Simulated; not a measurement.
**AlH3 (Fd-3m):Ge_Al, thermodynamic levels from a 128-atom cell**

Charge states of Ge_Al in AlH3 (Fd-3m), set against the band edges. Model: a cell of 128 host atoms with 1 Al taken out and 1 Ge put in.

Program: an electronic-structure code. Level of theory: place-levels on LDA runs: charge-transition levels and formation energies with image-charge correction and potential alignment at the atomic sites. Results are calculated unless marked as measured.

### Step 1. The structure

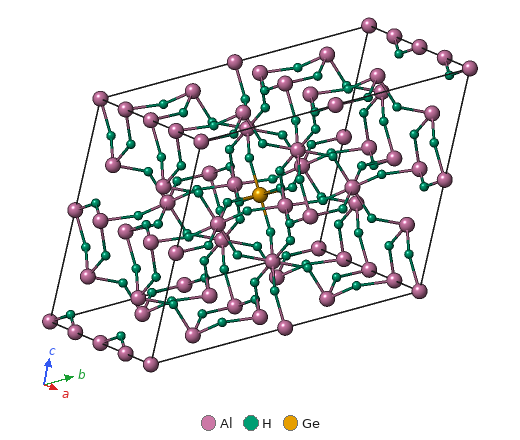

Start, viewed slightly off an axis; aluminium pink, hydrogen teal, germanium orange. Bonds to atoms that aren't drawn are left out. Some periodic images of atoms are drawn too.

The cell holds 128 atoms: 31 Al, 96 H and 1 Ge. Cell: a = 12.656 Å, b = 12.656 Å, c = 12.656 Å, α = 60.0°, β = 60.0°, γ = 60.0°. It derives from AlH3 (space group Fd-3m). Nearest the centre at fractional (0.562, 0.312, 0.312): Ge65 at 0.00 Å, H74 at 1.71 Å, H16 at 1.71 Å, H71 at 1.71 Å, H13 at 1.71 Å, H69 at 1.71 Å, H11 at 1.71 Å, Al68 at 3.16 Å.

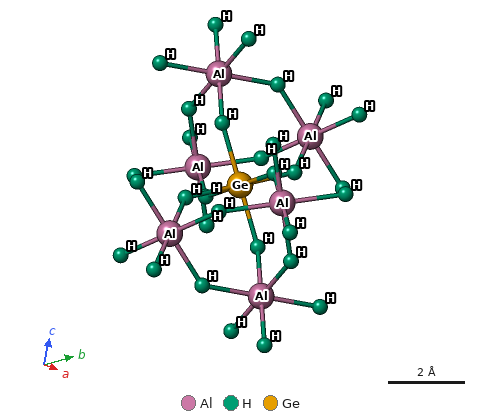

The atoms within 5 Å of the centre.

Known beforehand: the electronic dielectric constant, 3.71, and the static one, 7.72, computed on the host (DFPT, LDA).

The cell's shortest repeat is 12.7 Å.

### Step 2. Charge states

Levels follow from differences of total energies between charge states, each relaxed by itself.

Random displacements of about 0.03 Å break the site symmetry at the start, so that the relaxation can reach a distorted minimum if there is one. Forces are taken at the zone centre alone. The cell holds 1 electron more than the neutral one, with a uniform background that keeps it neutral on the whole.

One state's input; the others differ in charge, spin, start and seed, and in occupations where the table says so.

qm1.relax/input.yaml

```yaml
crystal:
  lattice:
    - [0.0, 8.94912975, 8.94912975]
    - [8.94912975, 0.0, 8.94912975]
    - [8.94912975, 8.94912975, 0.0]
  atoms:
    - { symbol: Al, position: [0.0625, 0.3125, 0.3125] }
    - { symbol: Al, position: [0.3125, 0.0625, 0.3125] }
[... 1 atom line left out ...]
    - { symbol: Al, position: [0.3125, 0.3125, 0.3125] }
[... 6 atom lines left out ...]
    - { symbol: H, position: [0.47373169, 0.47373169, 0.27626831] }
    - { symbol: H, position: [0.27626831, 0.27626831, 0.47373169] }
    - { symbol: H, position: [0.47373169, 0.27626831, 0.47373169] }
    - { symbol: H, position: [0.27626831, 0.47373169, 0.27626831] }
    - { symbol: H, position: [0.27626831, 0.47373169, 0.47373169] }
    - { symbol: H, position: [0.47373169, 0.27626831, 0.27626831] }
[... 2 atom lines left out ...]
    - { symbol: Al, position: [0.3125, 0.3125, 0.5625] }
[... 14 atom lines left out ...]
    - { symbol: Al, position: [0.3125, 0.5625, 0.3125] }
[... 30 atom lines left out ...]
    - { symbol: Ge, position: [0.5625, 0.3125, 0.3125] }
    - { symbol: Al, position: [0.8125, 0.0625, 0.3125] }
    - { symbol: Al, position: [0.8125, 0.3125, 0.0625] }
    - { symbol: Al, position: [0.8125, 0.3125, 0.3125] }
    - { symbol: H, position: [0.65126831, 0.15126831, 0.34873169] }
    - { symbol: H, position: [0.84873169, 0.34873169, 0.15126831] }
    - { symbol: H, position: [0.65126831, 0.34873169, 0.15126831] }
    - { symbol: H, position: [0.84873169, 0.15126831, 0.34873169] }
    - { symbol: H, position: [0.84873169, 0.15126831, 0.15126831] }
    - { symbol: H, position: [0.65126831, 0.34873169, 0.34873169] }
[... 20 atom lines left out ...]
    - { symbol: H, position: [0.77626831, 0.47373169, 0.97373169] }
[... 32 atom lines left out ...]
    - { symbol: H, position: [0.97373169, 0.77626831, 0.77626831] }
  host:
    repeats: [2, 2, 2]
    atoms:
      - { symbol: Al, position: [0.125, 0.625, 0.625] }
      - { symbol: Al, position: [0.625, 0.125, 0.625] }
      # ... 14 more atoms of the perfect host
total_charge: -1
basis:
  ecutwfc: 420
  xc_grid: 2
hamiltonian:
  xc: lda
kpoints:
  mp_grid: { grid: [1, 1, 1] }
scf:
  occupations: { method: fixed }
  max_iter: 60
output:
  forces: true
  charged_corrections:
    epsilon: 3.71
    static_epsilon: 7.72
    defect_position: [0.5625, 0.3125, 0.3125]
relax:
  f_tol: 0.02
  max_steps: 80
  random_displacement: { amplitude: 0.03, seed: 2020 }
checkpoint:
  write: "../qm1.relax.run"
  compress: false
  write_wavefunctions: true
  write_every: 100000
```

Launch:

```bash
$ dft run input.yaml --threads 2 --pin off --max-ram 3768MiB --backend cpu --events-out ev --progress --plain --runs-dir out
```

The run of this state that the levels use, under LDA:

qm1.point/input.yaml

```yaml
crystal:
  checkpoint: "../qm1.relax.run"
  host: checkpoint
total_charge: -1
basis:
  ecutwfc: 420
  xc_grid: 2
hamiltonian:
  xc: lda
kpoints:
  mp_grid: { grid: [1, 1, 1] }
scf:
  occupations: { method: fixed }
  max_iter: 60
output:
  forces: true
  eigenvalues: true
  charged_corrections:
    epsilon: 3.71
    static_epsilon: 7.72
    defect_position: [0.5625, 0.3125, 0.3125]
  eigenstates: { localisation: true }
  populations: true
  band_densities: [{ bands: [v1, v1] }, { bands: [c1, c1] }]
  write_density: true
  write_potential: true
  volumetric_format: npy
checkpoint:
  write: "../qm1.point.run"
  compress: false
  write_wavefunctions: false
  write_every: 100000
```

Relaxations under LDA at the zone centre alone; times on 2 threads of Arm Neoverse V2, shared host:

```
charge  moment (μB)  occupations    outcome  steps  largest displacement against the far atoms (Å)  time
    −1            0        fixed  converged      5                                            0.18  60 s
     0            1        fixed  converged      4                                            0.06  94 s
    +1            0        fixed  converged      5                                            0.07  54 s
```

Single points under LDA at the zone centre alone; times on 2 threads of Arm Neoverse V2, shared host:

```
charge  moment (μB)  occupations    outcome  time
    −1            0        fixed  converged  24 s
     0            1        fixed  converged  63 s
    +1            0        fixed  converged  25 s
```

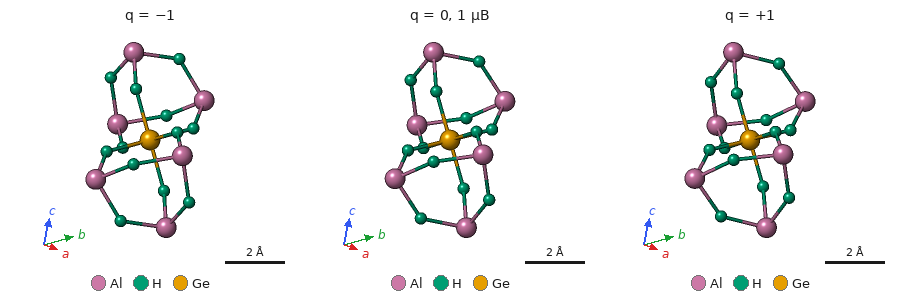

The structures near the centre after relaxation with LDA, by charge.

Distances (Å) from Ge65 to the nearest atoms after relaxation with LDA:

```
charge  moment (μB)      1.      2.      3.      4.      5.      6.
    −1            0  H 1.80  H 1.80  H 1.80  H 1.80  H 1.80  H 1.80
     0            1  H 1.72  H 1.72  H 1.72  H 1.72  H 1.72  H 1.72
    +1            0  H 1.66  H 1.66  H 1.66  H 1.66  H 1.66  H 1.66
```

### Step 3. Placing the levels, LDA

A charged cell interacts with its images and the background, and its potential has another zero than the host's. place-levels removes the first by a point-charge model, screened by the static dielectric constant since the ions have relaxed around the charge, and the second by comparing potentials at atoms far from the defect.

The host is a run of the defect-free crystal in the same cutoffs, grids and k-points, so that basis and sampling errors cancel in part in the differences. The host is run in a cell of 16 atoms on a matching mesh. Its band edges are searched through the zone by a band path, so the gap is smaller than, or equal to, that on the mesh. Chemical potentials are energies per atom of Al (fcc) and Ge (diamond), run with the same functional and cutoff.

levels.point.yaml

```yaml
host:
  run: host.point.run
states: [qm1.point.run, q0_M1.point.run, qp1.point.run]
geometry_from:
  qm1.point.run: qm1.relax.run
  q0_M1.point.run: q0_M1.relax.run
  qp1.point.run: qp1.relax.run
  host.point.run: host.relax.run
chemical_potentials:
  Al:
    energy: -512.883432
    dataset: <sha256 of the dataset>
  Ge:
    energy: -4215.719572
    dataset: <sha256 of the dataset>
```

Launch:

```bash
$ dft place-levels levels.point.yaml -- --threads 2 --pin off --max-ram 3768MiB
```

Numbers of over 12 decimals in the logs are rounded to 6 here.

The log of the run:

```text
[... repeated set-up lines and file paths are left out, and long positions are rounded to six places ...]
(+1/0) 1.516 eV above the valence edge, 1.338 eV under the conduction edge
(0/-1) 1.784 eV above the valence edge, 1.069 eV under the conduction edge
formation energy of charge +1: +0.978 eV with the Fermi level at the valence edge
formation energy of charge 0: +2.493 eV with the Fermi level at the valence edge
formation energy of charge -1: +4.277 eV with the Fermi level at the valence edge
  edges by lda, gap 2.854 eV; the host is sampled to repeats of 12.66 Å
  the defect's cells are sampled to repeats of 12.66 Å, like sampling
  charge +1: -21612.9604 eV with its correction of +0.257 eV, at epsilon 7.72, aligned at sites: +0.0178 eV, mean over 13 atomic sites at or beyond 6.33 Å from the defect at [0.5625, 0.3125, 0.3125], with -0.011186 for the charge's moments and without [...]
  charge 0: +0.000 eV for its dipole among its images, +0.000 omitted
  charge -1: -21609.7988 eV with its correction of +0.074 eV, at epsilon 7.72, aligned at sites: +0.1644 eV, mean over 13 atomic sites at or beyond 6.33 Å from the defect at [0.5625, 0.3125, 0.3125], with +0.016538 for the charge's moments and without [...]
  of states[2] (qp1.point.run): how wide its charge is, is not read beside other atoms or cores, and a band state would take no correction. [...]
  of states[1] (q0_M1.point.run): its only k-point is the zone centre, where a defect's energies can be off by tenths of an eV or more: see "From the zone centre to a mesh" in the quickstart
  of states[0] (qm1.point.run): how wide its charge is, is not read beside other atoms or cores, and a band state would take no correction. [...]
```

Elapsed: 0.21 s, on 2 threads of Arm Neoverse V2, shared host.

Levels between the charges placed, in eV above the valence top:

```
     gap (eV)  (+1/0)  (0/−1)
LDA      2.85    1.52    1.78
```

Corrections by state:

```
charge  moment (μB)  image terms and alignment (eV)  band filling (eV)  ε used  over the lowest of its charge, as the program ranks them, band filling apart (eV)
    +1          0.0                           0.257                  -    7.72                                                                              0.000
     0          1.0                           0.000                  -       -                                                                              0.000
    −1          0.0                           0.074                  -    7.72                                                                              0.000
```

From the program's caveats on the states, each cut to its opening words:

- charge +1, −1: how wide its charge is, is not read beside other atoms or cores, and a band state would take no correction
- charge +1, 0 (1 μB), −1: its only k-point is the zone centre, where a defect's energies can be off by tenths of an eV or more
- charge −1: its alignment with the host at atomic sites is doubtful: the bonds of the host's hydrogens, which are not read, differ in the charged cell from the host's by [...]

The host's formation energy from the elements is -0.101 eV per atom; it sets how far the chemical potentials can move.

Limit set by the element alone; other compounds of these elements are not counted. Chemical potentials from the elements' reference states: Al 0.00 eV, H -0.14 eV, Ge 0.00 eV. Formation energies (Al-rich), with the Fermi level at the valence top and at the conduction bottom (gap 2.85 eV):

```
charge  at valence top (eV)  at conduction bottom (eV)  correction included (eV)
    +1                 0.98                       3.83                      0.26
     0                 2.49                       2.49                      0.00
    −1                 4.28                       1.42                      0.07
```

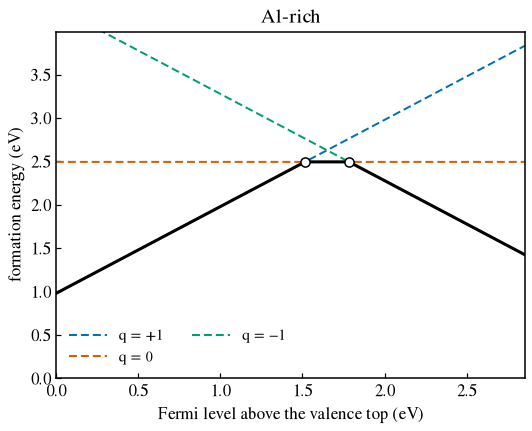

Formation energy against Fermi level; the thick line follows the lowest charge state and circles mark the transition levels.

Limit set by the element alone; other compounds of these elements are not counted. Chemical potentials from the elements' reference states: H 0.00 eV, Al -0.41 eV, Ge 0.00 eV. Formation energy by charge state (H-rich; gap 2.85 eV):

```
charge  at valence top (eV)  at conduction bottom (eV)  correction included (eV)
    +1                 0.57                       3.43                      0.26
     0                 2.09                       2.09                      0.00
    −1                 3.87                       1.02                      0.07
```

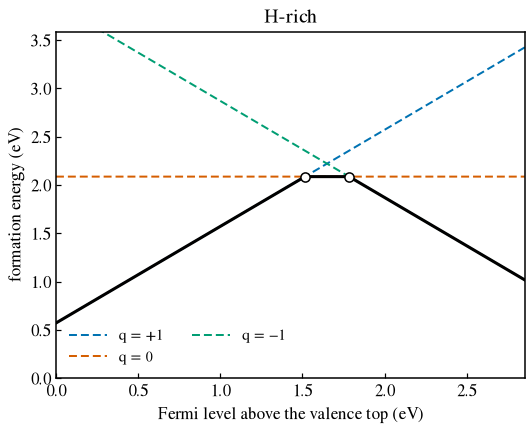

Formation energy against Fermi level; the thick line follows the lowest charge state and circles mark the transition levels.

### Step 4. A changed set-up

The levels are placed again with one choice changed, to see how much they rest on it.

levels.try0.yaml is levels.point.yaml with these lines changed:

```diff
+epsilon: 3.71
+static_epsilon: 3.71
```

Launch:

```bash
$ dft place-levels levels.try0.yaml -- --threads 2 --pin off --max-ram 3768MiB
```

The log of the run:

```text
(+1/0) 1.341 eV above the valence edge, 1.512 eV under the conduction edge
(0/-1) 1.958 eV above the valence edge, 0.895 eV under the conduction edge
formation energy of charge +1: +1.152 eV with the Fermi level at the valence edge
formation energy of charge 0: +2.493 eV with the Fermi level at the valence edge
formation energy of charge -1: +4.451 eV with the Fermi level at the valence edge
  edges by lda, gap 2.854 eV; the host is sampled to repeats of 12.66 Å
[... the lines on each state left out ...]
```

Wall time 0.2 s (2 threads of Arm Neoverse V2, shared host).

The change: the electronic dielectric constant for relaxed ions.

Levels in eV above the valence top; the changed ones are not the defect's:

```
           gap (eV)  (+1/0)  (0/−1)
  changed      2.85    1.34    1.96
as set up      2.85    1.52    1.78
```

The largest shift is 0.17 eV.

### Step 5. Another choice

In this try the input is made faulty on purpose, to show what that does.

Another version of the file is tried.

levels.try1.yaml is levels.point.yaml with these lines changed:

```diff
-  Al:
-    energy: -512.883432
-    dataset: <sha256 of the dataset>
-  Ge:
-    energy: -4215.719572
-    dataset: <sha256 of the dataset>
+  Al: -512.883432
+  Ge: -4215.719572
```

Launch:

```bash
$ dft place-levels levels.try1.yaml -- --threads 2 --pin off --max-ram 3768MiB
```

The log of the run:

```text
Error: YAML parse error: error: line 10 column 3: chemical_potentials.Al: expected a mapping of `energy` and `dataset` (the content sha256 that the runs behind the energy print of the element's pseudopotential file), got a number
  --> <input>:10:3
   |
 8 |   host.point.run: host.relax.run
 9 | chemical_potentials:
10 |   Al: -512.883432
   |   ^ chemical_potentials.Al: expected a mapping of `energy` and `dataset` (the content sha256 that the runs behind the energy print of the element's pseudopotential file), got a number
11 |   Ge: -4215.719572
   |
```

Run time: 0.01 s. Hardware: 2 threads of Arm Neoverse V2, shared host.

The change: chemical potentials as bare numbers.

No levels were formed: the file was rejected.

### Step 6. Summary of results

- gap of the host: 2.85 eV (LDA)
- level (plus 1/0): 1.52 eV above the valence top
- level (0/minus 1): 1.78 eV above the valence top
- lowest of the charges placed, just above the valence top (0.02 eV): +1
- lowest of the charges placed, just below the conduction bottom (0.02 eV): −1
- lowest formation energy at mid-gap of the charges run, Al-rich: 2.40 eV
- lowest formation energy at mid-gap of the charges run, H-rich: 2.00 eV

What this shows: Of the charges placed (−1, 0 and +1), the lowest changes at 1.52 eV (+1/0) and 1.78 eV (0/−1) above the valence top, in a gap of 2.85 eV. Charges above +1 and below −1 were not placed, so these runs say nothing of levels that involve them. States placed: +1 at 0 μB; 0 at 1 μB; −1 at 0 μB. Other spin states or structures, where not listed, weren't placed. Ge is taken at its element; compounds, which aren't counted here, bound the chemical potentials and would shift these formation energies. The program doubts the alignment of potentials for at least one state, a sign that the cell is small. Keep in mind: sampling at the zone centre alone can move energies of charged and open-shell states by tenths of an eV or more in cells of this size; LDA makes the gap too small and tends to spread out bound carriers.

[Logs are printed without paths, hosts, clocks, repeated set-up lines and the standing remarks that a program may print on its own settings, such as how far it seeks lower states.]

[Hosts, paths, dates, database ids (printed as entryN), source tags and the programs' standing remarks are cut or masked in the printed files.]

[Where a table of states has a column of steps, it counts the stored structures, which are thinned; the runs took as many ionic steps or more.]

[A defect's name tells the site on which it was built; relaxed atoms can leave that site.]

[For some hosts the program warned that the k-mesh of the response run may be too coarse for force constants and the static dielectric constant; such warnings are not shown here.]
